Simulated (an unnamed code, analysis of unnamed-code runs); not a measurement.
**The vacancy V_H in MgH2 (P4_2/mnm) at charge 0**

How does the lattice of MgH2 (P4_2/mnm) respond to V_H at charge 0, and which states lie at the filling edge? The model is a cell of 72 host atoms with 1 H taken out.

Program: the unnamed code. Level of theory: plane-wave PAW DFT, r2SCAN; relaxation and single points of a defect supercell. Results are calculated unless marked as measured.

### Step 1. Set-up

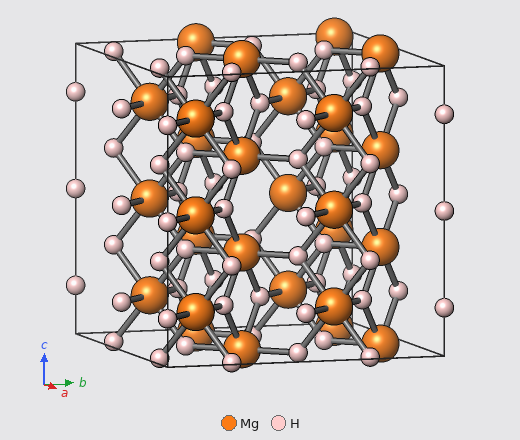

The starting structure, seen slightly off an axis (magnesium orange, hydrogen pink). Bonds to atoms that aren't drawn are left out. Some periodic images of atoms are drawn too.

The cell holds 71 atoms: 24 Mg and 47 H. Its edges and angles: a = 8.970 Å, b = 8.970 Å, c = 8.990 Å, α = 90.0°, β = 90.0°, γ = 90.0°. It derives from MgH2 (space group P4_2/mnm). Nearest the centre at fractional (0.402, 0.598, 0.500): Mg25 at 1.93 Å, Mg67 at 1.94 Å, Mg61 at 1.94 Å, H47 at 2.48 Å, H34 at 2.74 Å, H32 at 2.74 Å, H27 at 2.74 Å, H28 at 2.74 Å.

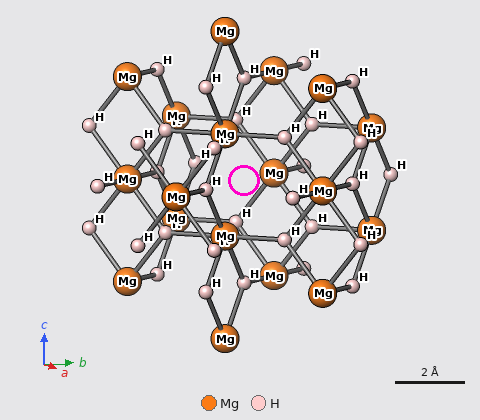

The atoms within 5 Å of the centre. A ring marks the centre wherever it is empty.

As a file:

```xyz
71
Lattice="8.9700 0.0000 0.0000 0.0000 8.9700 0.0000 0.0000 0.0000 8.9896" Properties=species:S:1:pos:R:3 pbc="T T T"
Mg    2.2425    2.2425    1.4983
Mg    0.0000    0.0000    0.0000
H     3.1188    3.1188    0.0000
H     3.6087    0.8763    1.4983
H     1.3662    1.3662    0.0000
H     0.8763    3.6087    1.4983
Mg    2.2425    2.2425    4.4948
Mg    0.0000    0.0000    2.9965
H     3.1188    3.1188    2.9965
H     3.6087    0.8763    4.4948
H     1.3662    1.3662    2.9965
H     0.8763    3.6087    4.4948
Mg    2.2425    2.2425    7.4914
Mg    0.0000    0.0000    5.9931
H     3.1188    3.1188    5.9931
H     3.6087    0.8763    7.4914
H     1.3662    1.3662    5.9931
H     0.8763    3.6087    7.4914
Mg    2.2425    6.7275    1.4983
Mg    0.0000    4.4850    0.0000
H     3.1188    7.6038    0.0000
H     3.6087    5.3613    1.4983
H     1.3662    5.8512    0.0000
H     0.8763    8.0937    1.4983
Mg    2.2425    6.7275    4.4948
Mg    0.0000    4.4850    2.9965
H     3.1188    7.6038    2.9965
H     1.3662    5.8512    2.9965
H     0.8763    8.0937    4.4948
Mg    2.2425    6.7275    7.4914
Mg    0.0000    4.4850    5.9931
H     3.1188    7.6038    5.9931
H     3.6087    5.3613    7.4914
H     1.3662    5.8512    5.9931
H     0.8763    8.0937    7.4914
Mg    6.7275    2.2425    1.4983
Mg    4.4850    0.0000    0.0000
H     7.6038    3.1188    0.0000
H     8.0937    0.8763    1.4983
H     5.8512    1.3662    0.0000
H     5.3613    3.6087    1.4983
Mg    6.7275    2.2425    4.4948
Mg    4.4850    0.0000    2.9965
H     7.6038    3.1188    2.9965
H     8.0937    0.8763    4.4948
H     5.8512    1.3662    2.9965
H     5.3613    3.6087    4.4948
Mg    6.7275    2.2425    7.4914
Mg    4.4850    0.0000    5.9931
H     7.6038    3.1188    5.9931
H     8.0937    0.8763    7.4914
H     5.8512    1.3662    5.9931
H     5.3613    3.6087    7.4914
Mg    6.7275    6.7275    1.4983
Mg    4.4850    4.4850    0.0000
H     7.6038    7.6038    0.0000
H     8.0937    5.3613    1.4983
H     5.8512    5.8512    0.0000
H     5.3613    8.0937    1.4983
Mg    6.7275    6.7275    4.4948
Mg    4.4850    4.4850    2.9965
H     7.6038    7.6038    2.9965
H     8.0937    5.3613    4.4948
H     5.8512    5.8512    2.9965
H     5.3613    8.0937    4.4948
Mg    6.7275    6.7275    7.4914
Mg    4.4850    4.4850    5.9931
H     7.6038    7.6038    5.9931
H     8.0937    5.3613    7.4914
H     5.8512    5.8512    5.9931
H     5.3613    8.0937    7.4914
```

Screening for the image-charge correction: ε∞ = (4.16, 4.16, 4.21), ε0 = (11.89, 11.89, 8.50), from a response run on this crystal (DFPT, PBEsol) at that run's own cell.

The cell's shortest repeat is 9.0 Å.

Spin is on, and the cell's moment is fixed at 1 μB.

### Step 2. Relaxing the atoms, r2SCAN

Random displacements of about 0.05 Å break the site symmetry at the start, so that the relaxation can reach a distorted minimum if there is one. Forces are taken at the zone centre alone. The electron count is odd, so at least one spin is unpaired; this run locks the moment at 1 μB.

Contents of q0_M1.relax_smeared/input.yaml:

```yaml
crystal:
  lattice:
    - [4.48500494, 0.0, 0.0]
    - [0.0, 4.48500494, 0.0]
    - [0.0, 0.0, 2.99654123]
  atoms:
    - { symbol: Mg, position: [0.5, 0.5, 0.5] }
    - { symbol: Mg, position: [0.0, 0.0, 0.0] }
    - { symbol: H, position: [0.69539218, 0.69539218, 0.0] }
    - { symbol: H, position: [0.80460782, 0.19539218, 0.5] }
    - { symbol: H, position: [0.30460782, 0.30460782, 0.0] }
    - { symbol: H, position: [0.19539218, 0.80460782, 0.5] }
  supercell: [2, 2, 3]
  defects: [{ vacancy: 27 }]
basis:
  ecutwfc: 500
  xc_grid: 2
hamiltonian:
  xc: r2scan
kpoints:
  mp_grid: { grid: [1, 1, 1] }
magnetization:
  spin_polarized: true
  initial_magnetization: 1
  spin_locking: { lock_magnetization: hard }
scf:
  occupations: { method: fermi_dirac, width: 0.01 }
  max_iter: 100
output:
  forces: true
  charged_corrections: { epsilon: [4.16, 4.16, 4.21], static_epsilon: [11.89, 11.89, 8.5] }
relax:
  f_tol: 0.01
  max_steps: 80
  random_displacement: { amplitude: 0.05, seed: 7 }
checkpoint:
  write: "../q0_M1.relax_smeared.run"
  compress: false
  write_wavefunctions: true
  write_every: 100000
```

The run is started by

```sh
$ dft run input.yaml --threads 4 --pin off --max-ram 7536MiB --backend cpu --events-out ev --progress --plain --runs-dir out
```

Numbers of over 12 decimals in the logs are rounded to 6 here.

The program printed:

```text
[... repeated set-up lines and file paths are left out, and long positions are rounded to six places ...]
Warning: This run holds its total moment fixed (magnetization.spin_locking.lock_magnetization: hard) and mixes its density by anderson or broyden (scf.mixing.algorithm, typed or taken by auto). [...]
Engine: dft, x86_64-unknown-linux-gnu
Pseudopotentials: kind: paw
Pseudopotential: Mg, paw, valence charge 10, recommended cutoff 500 eV (meta_gga), Mg.paw
Pseudopotential: H, paw, valence charge 1, recommended cutoff 500 eV (meta_gga), H.paw
Functional definition: r2SCAN
  parameter k0 = 0.174
  parameter k1 = 0.065
  parameter a1 = 4.9479
  exchange = r2scan_x(k0 = k0, k1 = k1, a1 = a1)
  correlation = r2scan_c
Crystal: 71 atoms, lattice volume = 723.315 Å³
Basis set: ecut = 500 eV, 18333 PW (Γ), exchange–correlation on 144×144×144 points (8 copies of the dense FFT grid, shifted against one another)
Bands: 215, of which v1, the nominal top of the filled ones, is band 144 counted from 1 (143 counted from 0)
Symmetry: 1 space group operations
k-points: 1
Non-local potential: Mg, projectors of the file, l = 0: 3, l = 1: 2, l = 2: 1
Non-local potential: H, projectors of the file, l = 0: 2, l = 1: 1
PAW form: soft (Blöchl's): semilocal exchange-correlation on the pseudo side does not see the compensation charge
PAW frozen core: Mg, regenerated for the run's functional (the file was generated under x = pbe(κ = 0.804, μ = 0.219515), c = pbe(β = 0.066725))
PAW one-centre angular grid: Mg, 302 points (default); XC on 224 Gauss nodes
PAW one-centre angular grid: H, 302 points (default); XC on 160 Gauss nodes
Initial density: superposition of atomic densities (chi_scale 0.1, normalization cell, long waves kept (reshape's long-wave potential 0.02 eV rms))
Starting moments: Σ|m| = 1 μB on 71 of 71 sites
Initial wavefunctions: pseudopotential atomic-orbital guess
Functional: x = r2scan, c = r2scan; τ floored in thin density (d = 2e-4 eV/Å³)
SCF iter   1: F=—  HF=-47005.748153 eV  |F-HF|=—  |Δ(HF+E_count)|=         —  Δρ=4.06e-2 (↑4.03e-2 ↓4.06e-2)  dr2=4.29e1  dr2_τ=6.57e-2  dr2_m=5.15e-2  M=1.000 μB ∫|m|=1.040 μB  β_m=1.20  ethr=3.10e-3  ⟨swp⟩=6.0  Hψ=1709  notcnv=0  defer=32
preconditioner: auto → Resta (q_TF=auto, 2.339 Å⁻¹)  ε∞=2.4  [insulator: Δε(μ)=1.535 eV  Ē_g=11.301 eV  σ=0.010 eV  W_gap=1.00  n_scr=170 (ndim 8)  ℏωp=13.5 eV  f_vac=0.000  D(μ)=0.00/eV (n_scr^D=0)  ε∞_Penn≈2.4]
spin=Collinear: Resta preconditioning applied to the charge; magnetization (m = ρ↑ − ρ↓) channel mixes plain (no charge-response kernel on spin).
SCF iter   2: F=—  HF=-47003.043894 eV  |F-HF|=—  |Δ(HF+E_count)|=    2.70e0  Δρ=2.88e-2 (↑2.87e-2 ↓2.88e-2)  dr2=2.26e1  dr2_τ=7.64e-2  dr2_m=1.03e-3  M=1.000 μB ∫|m|=1.107 μB  β_m=1.20  ethr=3.10e-3  ⟨swp⟩=2.0  Hψ=505  notcnv=0  defer=135  κ⁻¹=1.0e0(r=1)
SCF iter   3: F=—  HF=-46999.024300 eV  |F-HF|=—  |Δ(HF+E_count)|=    4.02e0  Δρ=5.21e-3 (↑4.63e-3 ↓5.21e-3)  dr2=2.31e-1  dr2_τ=1.36e-2  dr2_m=6.49e-3  M=1.000 μB ∫|m|=1.152 μB  β_m=1.20  ethr=3.10e-3  ⟨swp⟩=4.5  Hψ=507  notcnv=0  defer=136  κ⁻¹=4.0e-3(r=2)
SCF iter   4: F=—  HF=-46999.214506 eV  |F-HF|=—  |Δ(HF+E_count)|=   1.90e-1  Δρ=3.33e-3 (↑3.33e-3 ↓3.25e-3)  dr2=1.21e-1  dr2_τ=4.81e-3  dr2_m=4.80e-4  M=1.000 μB ∫|m|=1.109 μB  β_m=1.20  ethr=8.04e-5  ⟨swp⟩=4.0  Hψ=502  notcnv=0  defer=135  κ⁻¹=1.1e-3(r=3)
SCF iter   5: F=—  HF=-46999.344016 eV  |F-HF|=—  |Δ(HF+E_count)|=   1.30e-1  Δρ=1.10e-3 (↑1.10e-3 ↓1.09e-3)  dr2=1.34e-2  dr2_τ=3.95e-4  dr2_m=7.22e-4  M=1.000 μB ∫|m|=1.088 μB  β_m=1.20  ethr=4.20e-5  ⟨swp⟩=4.5  Hψ=506  notcnv=0  defer=135  κ⁻¹=4.6e-4(r=4)
SCF iter   6: F=—  HF=-46999.361590 eV  |F-HF|=—  |Δ(HF+E_count)|=   1.76e-2  Δρ=2.41e-4 (↑2.22e-4 ↓2.41e-4)  dr2=8.03e-4  dr2_τ=1.11e-5  dr2_m=1.90e-5  M=1.000 μB ∫|m|=1.089 μB  β_m=1.20  ethr=4.67e-6  ⟨swp⟩=2.5  Hψ=502  notcnv=0  defer=135  κ⁻¹=3.4e-5(r=5)
SCF iter   7: F=—  HF=-46999.362104 eV  |F-HF|=—  |Δ(HF+E_count)|=   5.15e-4  Δρ=1.12e-4 (↑1.12e-4 ↓1.04e-4)  dr2=2.03e-4  dr2_τ=2.67e-6  dr2_m=1.99e-6  M=1.000 μB ∫|m|=1.092 μB  β_m=1.20  ethr=2.80e-7  ⟨swp⟩=2.5  Hψ=611  notcnv=0  defer=135  κ⁻¹=6.1e-6(r=6)
SCF iter   8: F=—  HF=-46999.362186 eV  |F-HF|=—  |Δ(HF+E_count)|=   8.18e-5  Δρ=4.10e-5 (↑3.95e-5 ↓4.10e-5)  dr2=2.94e-5  dr2_τ=6.49e-7  dr2_m=6.22e-7  M=1.000 μB ∫|m|=1.092 μB  β_m=1.20  ethr=7.08e-8  ⟨swp⟩=2.0  Hψ=583  notcnv=0  defer=135  κ⁻¹=8.7e-7(r=7)
SCF iter   9: F=—  HF=-46999.362227 eV  |F-HF|=—  |Δ(HF+E_count)|=   4.08e-5  Δρ=2.39e-5 (↑2.30e-5 ↓2.39e-5)  dr2=1.05e-5  dr2_τ=1.64e-7  dr2_m=4.35e-8  M=1.000 μB ∫|m|=1.092 μB  β_m=1.20  ethr=1.02e-8  ⟨swp⟩=3.0  Hψ=631  notcnv=0  defer=135  κ⁻¹=1.3e-7(r=8)
SCF iter  10: F=—  HF=-46999.362237 eV  |F-HF|=—  |Δ(HF+E_count)|=   9.81e-6  Δρ=8.49e-6 (↑8.14e-6 ↓8.49e-6)  dr2=1.31e-6  dr2_τ=1.69e-8  dr2_m=8.21e-8  M=1.000 μB ∫|m|=1.091 μB  β_m=1.20  ethr=8.71e-10  ⟨swp⟩=2.0  Hψ=1216  notcnv=0  κ⁻¹=4.3e-8(r=8)
SCF iter  11: F=—  HF=-46999.362237 eV  |F-HF|=—  |Δ(HF+E_count)|=   5.17e-7  Δρ=3.11e-6 (↑2.87e-6 ↓3.11e-6)  dr2=2.04e-7  dr2_τ=1.25e-9  dr2_m=8.46e-9  M=1.000 μB ∫|m|=1.092 μB  β_m=1.20  ethr=4.56e-10  ⟨swp⟩=4.0  Hψ=871  notcnv=0  κ⁻¹=1.8e-6(r=8)
SCF iter  12: F=-46999.362237 eV  HF=-46999.362237 eV  |F-HF|=5.92e-8  |Δ(HF+E_count)|=   1.91e-8  Δρ=1.85e-6 (↑1.85e-6 ↓1.75e-6)  dr2=6.16e-8  dr2_τ=7.35e-10  dr2_m=6.47e-10  M=1.000 μB ∫|m|=1.092 μB  ethr=7.09e-11  ⟨swp⟩=3.0  Hψ=757  notcnv=0
SCF 1 converged in 12 iterations: F = -46999.362237 eV  dr2 = 6.16e-8
  greatest PAW one-centre occupation: 1.000 electrons in one spin orbital (limit 2), on the Mg atom at site 66 (counted from 0), in its partial waves of l = 0
relax step   1: F+E_penalty+E_count = -46999.36223729 eV  Δ(F+E_penalty+E_count) = +0.000e0 eV  max|allowed force component| = 6.308e-1 eV/Å  Δτ_max = 0.0000 Å  (12 SCF iters, dr2 threshold 2.50e-6 eV, accepted)
[... the SCF cycles and remarks between the steps are left out from here to the last step ...]
relax step   2: F+E_penalty+E_count = -46999.47504620 eV  Δ(F+E_penalty+E_count) = -1.128e-1 eV  max|allowed force component| = 5.000e-1 eV/Å  Δτ_max = 0.1494 Å  (9 SCF iters, dr2 threshold 2.49e-5 eV, accepted)
relax step   3: F+E_penalty+E_count = -46999.83599469 eV  Δ(F+E_penalty+E_count) = -3.609e-1 eV  max|allowed force component| = 2.121e-2 eV/Å  Δτ_max = 0.0894 Å  (8 SCF iters, dr2 threshold 1.56e-5 eV, accepted)
relax step   4: F+E_penalty+E_count = -46999.83599488 eV  Δ(F+E_penalty+E_count) = -1.979e-7 eV  max|allowed force component| = 2.129e-2 eV/Å  Δτ_max = 0.0000 Å  (5 SCF iters, accepted)
SCF iter   1: F=—  HF=-46999.834643 eV  |F-HF|=—  |Δ(HF+E_count)|=         —  Δρ=2.86e-4 (↑2.86e-4 ↓2.83e-4)  dr2=1.71e-3  dr2_τ=4.01e-4  dr2_m=2.12e-6  M=1.000 μB ∫|m|=1.090 μB  β_m=1.20  ethr=7.16e-6  ⟨swp⟩=5.5  Hψ=1023  notcnv=0  defer=132
SCF iter   2: F=—  HF=-46999.836924 eV  |F-HF|=—  |Δ(HF+E_count)|=   2.28e-3  Δρ=2.06e-4 (↑2.04e-4 ↓2.06e-4)  dr2=9.47e-4  dr2_τ=2.07e-6  dr2_m=1.10e-7  M=1.000 μB ∫|m|=1.090 μB  β_m=1.20  ethr=5.94e-7  ⟨swp⟩=2.0  Hψ=792  notcnv=0  defer=132  κ⁻¹=1.0e0(r=1)
SCF iter   3: F=—  HF=-46999.836826 eV  |F-HF|=—  |Δ(HF+E_count)|=   9.89e-5  Δρ=7.53e-5 (↑7.53e-5 ↓7.27e-5)  dr2=1.34e-4  dr2_τ=3.28e-7  dr2_m=2.29e-7  M=1.000 μB ∫|m|=1.090 μB  β_m=1.20  ethr=3.30e-7  ⟨swp⟩=2.0  Hψ=369  notcnv=0  defer=132  κ⁻¹=3.3e-1(r=2)
SCF iter   4: F=—  HF=-46999.836814 eV  |F-HF|=—  |Δ(HF+E_count)|=   1.19e-5  Δρ=1.63e-5 (↑1.63e-5 ↓1.43e-5)  dr2=7.43e-6  dr2_τ=2.22e-8  dr2_m=4.82e-8  M=1.000 μB ∫|m|=1.090 μB  β_m=1.20  ethr=4.65e-8  ⟨swp⟩=2.0  Hψ=390  notcnv=0  defer=132  κ⁻¹=2.7e-3(r=3)
SCF iter   5: F=—  HF=-46999.837188 eV  |F-HF|=—  |Δ(HF+E_count)|=   3.74e-4  Δρ=1.04e-5 (↑6.93e-6 ↓1.04e-5)  dr2=1.54e-6  dr2_τ=7.66e-9  dr2_m=8.01e-8  M=1.000 μB ∫|m|=1.090 μB  β_m=1.20  ethr=2.59e-9  ⟨swp⟩=2.0  Hψ=383  notcnv=0  defer=132  κ⁻¹=1.6e-3(r=4)
SCF iter   6: F=—  HF=-46999.837188 eV  |F-HF|=—  |Δ(HF+E_count)|=   6.92e-7  Δρ=3.44e-6 (↑3.44e-6 ↓2.88e-6)  dr2=1.39e-7  dr2_τ=1.33e-9  dr2_m=4.74e-9  M=1.000 μB ∫|m|=1.090 μB  β_m=1.20  ethr=5.37e-10  ⟨swp⟩=2.0  Hψ=392  notcnv=0  defer=132  κ⁻¹=1.7e-4(r=5)
SCF iter   7: F=-46999.837189 eV  HF=-46999.837189 eV  |F-HF|=4.17e-8  |Δ(HF+E_count)|=   1.35e-7  Δρ=1.55e-6 (↑1.48e-6 ↓1.55e-6)  dr2=4.79e-8  dr2_τ=3.47e-10  dr2_m=1.67e-10  M=1.000 μB ∫|m|=1.090 μB  ethr=3.48e-11  ⟨swp⟩=3.5  Hψ=965  notcnv=0
SCF 5 converged in 7 iterations: F = -46999.837189 eV  dr2 = 4.79e-8
relax step   5: F+E_penalty+E_count = -46999.83718855 eV  Δ(F+E_penalty+E_count) = -1.194e-3 eV  max|allowed force component| = 2.696e-3 eV/Å  Δτ_max = 0.0088 Å  (7 SCF iters, accepted)
NSCF: frozen V_eff on 1 k-points
the search or the solves at the SCF's close seem to have found levels that the self-consistency loop had missed (the run counts 1). By its estimate they hold under 1e-12 electrons; where the run keeps them, the occupations were computed again with them
iter 1 solved again at ethr=1.67e-11 eV; its pass at ethr=3.10e-3 eV (dr2=4.79e-8 eV) is discarded
SCF iter   1: F=—  HF=-46999.837189 eV  |F-HF|=—  |Δ(HF+E_count)|=         —  Δρ=1.55e-6 (↑1.48e-6 ↓1.55e-6)  dr2=4.79e-8  dr2_τ=3.47e-10  dr2_m=1.67e-10  M=1.000 μB ∫|m|=1.090 μB  β_m=1.20  ethr=1.67e-11  ⟨swp⟩=1.0  Hψ=1200  notcnv=0
SCF iter   2: F=-46999.837189 eV  HF=-46999.837189 eV  |F-HF|=2.64e-8  |Δ(HF+E_count)|=   2.15e-8  Δρ=1.13e-6 (↑1.13e-6 ↓1.11e-6)  dr2=2.67e-8  dr2_τ=1.80e-10  dr2_m=7.23e-12  M=1.000 μB ∫|m|=1.090 μB  ethr=1.67e-11  ⟨swp⟩=2.5  Hψ=726  notcnv=0
SCF 6 converged in 2 iterations: F = -46999.837189 eV  dr2 = 2.67e-8
NSCF: frozen V_eff on 1 k-points
the band table was solved once a step of the walk had ended and its energy, with any forces and stress, was formed, with the checks that follow a solve (1433 applications of the Hamiltonian). They found nothing against the state; [...]
SCF converged after 2 iterations
Stability not checked: this state was not tested for a lower state beside it, because the mixer in use, unlike msr1, does not test its closes by its own steps (another_mixer; see scf.mixing.algorithm and scf.lower_state_search)
Magnetization: 1.0000 μB (144.0000 up, 143.0000 down)
Absolute magnetization: 1.0893 μB (∫|ρ↑−ρ↓|, with the PAW one-centre terms)
Spin contamination: 0.0025 ħ² per cell (⟨S²⟩ above its minimum at these occupations)
Per-site moments (μB) at R_I (Å): [(0.000875702, 0.797599), (0.000341063, 0.796411), (0.00184106, 0.799440), [... 68 left out ...]
Free energy (F): -46999.837189 eV
Harris-Foulkes:  -46999.837189 eV  (|F-HF|=2.64e-8)
Internal energy: -46999.837189 eV  (E = F + TS)
E sigma→0 (E₀):  -46999.837189 eV
Fermi energy:    4.892123 (↑ 5.472579, ↓ 3.464482) eV
--- Per-component energies (eV) ---
  E_band       = -9357.107179
  E_kinetic    = 2490.610048
  E_local      = -41328.433864  (includes V_loc(G=0)·N_el)
  E_nonlocal   = 2360.583487
  E_hartree    = 14833.184658
  E_xc         = -1099.246522
  E_vxc        = -1561.219442  (∫ρ·V_xc dr)
  E_paw        = -7133.970936  (= ΣΔE_a)
  E_vpaw       = -1069.896933  (= ΣTr[D̂ρ^β])
  E_aug_tail   = -0.022585  (compensation charges beyond the density's cutoff)
  E_vtau       = 84.902914  (kinetic-family band-sum trace: ∫τ·v_τ [+ j·A + Jᵃ·Aᵃ] dr)
  E_ewald      = -17121.912478
  E_core_change = -0.628996  (= ΣΔE_core)
  E_smearing   = -0.000000  (= −TS)
  E_closure    = -0.000000  (closes the sum)
  Σ components = -46999.837189   (vs F -46999.837189, Δ=0.00e0)
--- Forces (eV/Å), atoms counted from 1 ---
  atom   1  Mg     0.00095486     0.00055083     0.00073975
  atom   2  Mg     0.00012065     0.00032536     0.00036179
  [... 6 atoms left out ...]
  atom   9  H     -0.00112340    -0.00201829    -0.00077852
  [... 5 atoms left out ...]
  atom  15  H     -0.00036491    -0.00173036     0.00086275
  [... 9 atoms left out ...]
  atom  25  Mg     0.00240446    -0.00251148    -0.00035015
  [... 1 atom left out ...]
  atom  27  H     -0.00009945     0.00122270    -0.00101864
  atom  28  H     -0.00123815     0.00014019    -0.00091250
  [... 3 atoms left out ...]
  atom  32  H     -0.00053973     0.00120268     0.00053934
  [... 1 atom left out ...]
  atom  34  H     -0.00073496     0.00038879     0.00048131
  [... 12 atoms left out ...]
  atom  47  H      0.00178800    -0.00207470     0.00019257
  [... 13 atoms left out ...]
  atom  61  Mg    -0.00142893     0.00170474     0.00268071
  [... 5 atoms left out ...]
  atom  67  Mg    -0.00139226     0.00100603    -0.00259669
  [... 4 atoms left out ...]
  max |Σ_I F_I| component: 1.17e-2 eV/Å
--- Band table (eV) ---
  k-point 0 ↑: bands = ["-74.7071", "-74.6686", "-74.6675", "-74.6425", [... 207 left out ...] "14.4897", "14.4909", "14.5196", "14.5259"]
  k-point 0 ↓: bands = ["-74.6930", "-74.6535", "-74.6525", "-74.6403", [... 207 left out ...] "14.5061", "14.5167", "14.5353", "14.5636"]
--- Relaxed structure (5 steps of the walk, 5 accepted, 0 SCFs on fresh bases) ---
  F+E_penalty+E_count = -46999.83718855 eV   max|allowed force component| = 2.696e-3 eV/Å
  atoms:
    - { symbol: Mg, position: [0.249809, 0.249097, 0.166479] }
    - { symbol: Mg, position: [0.000734, -0.000899, -6.0360937624305764e-5] }
    [... 6 atoms left out ...]
    - { symbol: H, position: [0.347020, 0.347931, 0.332718] }
    [... 5 atoms left out ...]
    - { symbol: H, position: [0.346994, 0.347936, 0.667170] }
    [... 9 atoms left out ...]
    - { symbol: Mg, position: [0.250388, 0.749454, 0.499965] }
    [... 1 atom left out ...]
    - { symbol: H, position: [0.348712, 0.846382, 0.333669] }
    - { symbol: H, position: [0.153464, 0.651133, 0.333664] }
    [... 3 atoms left out ...]
    - { symbol: H, position: [0.348737, 0.846372, 0.666258] }
    [... 1 atom left out ...]
    - { symbol: H, position: [0.153415, 0.651168, 0.666273] }
    [... 12 atoms left out ...]
    - { symbol: H, position: [0.596197, 0.403690, 0.499940] }
    [... 13 atoms left out ...]
    - { symbol: Mg, position: [0.500372, 0.499491, 0.331582] }
    [... 5 atoms left out ...]
    - { symbol: Mg, position: [0.500351, 0.499520, 0.668275] }
    [... 4 atoms left out ...]
```

Run time: 37 s. Hardware: 4 threads of AMD EPYC 9R45, shared host; peak memory 1.8 GiB; 2.3 min of CPU time.

Step by step:

```
step  energy less that of the first step (eV)  largest force component (eV/Å)
   1                                   0.0000                          0.6308
   2                                  -0.1128                          0.5000
   3                                  -0.4738                          0.0212
   4                                  -0.4738                          0.0213
   5                                  -0.4750                          0.0027
```

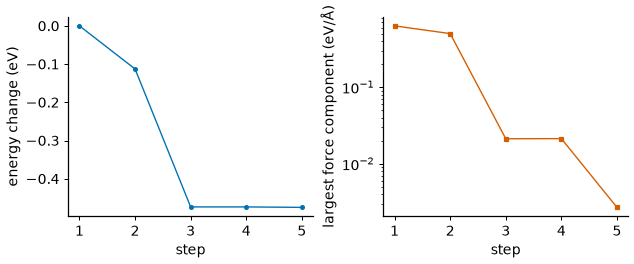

Energy and largest force along the relaxation.

The atoms that moved most (Å, from the sites as typed, ahead of the random displacement, the mean shift of all atoms taken out):

```
atom      dx      dy      dz  length
 H47  -0.016   0.016   0.000   0.023
 H65   0.007   0.017   0.000   0.019
 H12  -0.017  -0.007   0.000   0.019
Mg61   0.001  -0.001  -0.015   0.015
Mg67   0.001  -0.001   0.015   0.015
 Mg7   0.000   0.013   0.000   0.013
Mg60  -0.013   0.000   0.000   0.013
 H22   0.003  -0.003  -0.011   0.012
```

The largest force component ends at 0.0027 eV/Å, within the tolerance of 0.01 eV/Å. The energy fell by 0.47 eV, counted from the randomly displaced start.

Neighbours of the ideal centre at the end:

```
atom  distance (Å)
Mg25         1.926
Mg67         1.959
Mg61         1.960
 H47         2.460
 H32         2.728
 H27         2.728
 H28         2.729
 H34         2.729
 H70         2.742
 H64         2.742
 H15         2.743
  H9         2.743
```

(Part 1 of 2 ends here.)

[Logs are printed without paths, hosts, clocks, repeated set-up lines and the standing remarks that a program may print on its own settings, such as how far it seeks lower states.]

[Hosts, paths, dates, database ids (printed as entryN), source tags and the programs' standing remarks are cut or masked in the printed files.]

[A defect's name tells the site on which it was built; relaxed atoms can leave that site.]

[For some hosts the program warned that the k-mesh of the response run may be too coarse for force constants and the static dielectric constant; such warnings are not shown here.]
